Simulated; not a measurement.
System: GdSi2Rh2, space group I4/mmm.

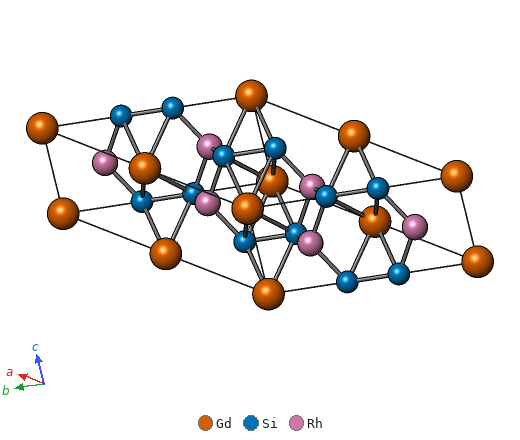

The structure (gadolinium orange, silicon blue, rhodium pink). Bonds to atoms that aren't drawn are left out. Some periodic images of atoms are drawn too.

```yaml
crystal:
  lattice:
    - [-4.05424, 4.05424, 10.01274]
    - [0.00000, 0.00000, 10.01274]
    - [0.00000, 4.05424, 0.00000]
  atoms:
    - { symbol: Gd, position: [0.00000, 0.00000, 0.00000] }
    - { symbol: Gd, position: [0.50000, 0.00000, 0.00000] }
    - { symbol: Si, position: [0.00000, 0.62313, 0.00000] }
    - { symbol: Si, position: [0.50000, 0.62313, 0.00000] }
    - { symbol: Si, position: [0.00000, 0.37687, 0.00000] }
    - { symbol: Si, position: [0.50000, 0.37687, 0.00000] }
    - { symbol: Rh, position: [0.00000, 0.25000, 0.50000] }
    - { symbol: Rh, position: [0.50000, 0.25000, 0.50000] }
    - { symbol: Rh, position: [0.50000, 0.75000, 0.50000] }
    - { symbol: Rh, position: [0.00000, 0.75000, 0.50000] }
```

Method: PBEsol with U = 6 eV on Gd f; plane-wave spin-polarised DFT, collinear, default PAW files, self-consistent single point. Run with cutoff 420 eV, 6×12×12 k-mesh, Fermi-Dirac occupations, smearing width 0.1 eV, search for lower states off, initial order antiferro q=(1/2,1/2,1/2) +-, supercell matrix ([2, 0, 0], [1, 1, 0], [1, 0, 1]), start orbitals atoms, starting moments 7 -7 0 0 0 0 0 0 0 0 μB. Functional: PBEsol with U = 6 eV on Gd f. The cell is a computed entry of a database, at its computed volume; whether it is the phase that this substance takes at low temperature was not checked, so the results belong to this structure alone. The program's own search for lower states was off in the run that this rests on. The 4f shell is half filled, so it carries no orbital moment to first order.

**Question.** What does the calculation give for the site moment?

By Hund's rule a half-filled 4f shell holds seven parallel spins, so Gd carries about 7 μB. Opposed moments of equal size cancel, so the cell has no net moment. Symmetry leaves 3 kinds of site among the 10 atoms, and equivalent atoms carry values of equal size. Of the site moment by atom, the largest in size is 7.11 μB, on Gd1.

Site moment by atom:

```
atom  site moment (μB)
 Gd1              7.11
 Gd2             -7.11
 Si3              0.00
 Si4              0.00
 Si5              0.00
 Si6              0.00
 Rh7              0.00
 Rh8              0.00
 Rh9              0.00
Rh10              0.00
```

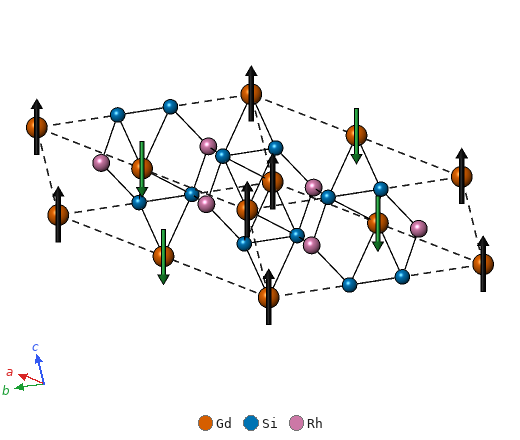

Site moment as arrows, the longest 7.11 μB. Up and down stand for the sign. Arrows give size and sign along the axis of quantisation, drawn up and down the page. The two directions have two colours.

Cost of the run (SCF, PBEsol+U, spin-polarised, GdSi2Rh2, 10 atoms, k-mesh 6×12×12, cutoff 420 eV): 31 s of wall time on 4 threads of Arm Neoverse V2, shared host.

[Logs and program files are shortened in this print: banners, set-up blocks, solver, clock and traceback lines can be left out without a mark of their own.]

[Logs are printed without paths, hosts, clocks, repeated set-up lines and the standing remarks that a program may print on its own settings, such as how far it seeks lower states.]

[Hosts, paths, dates, database ids (printed as entryN), source tags and the programs' standing remarks are cut or masked in the printed files.]

[Where a cell is said to come from a database of computed structures, the database is the Materials Project.]
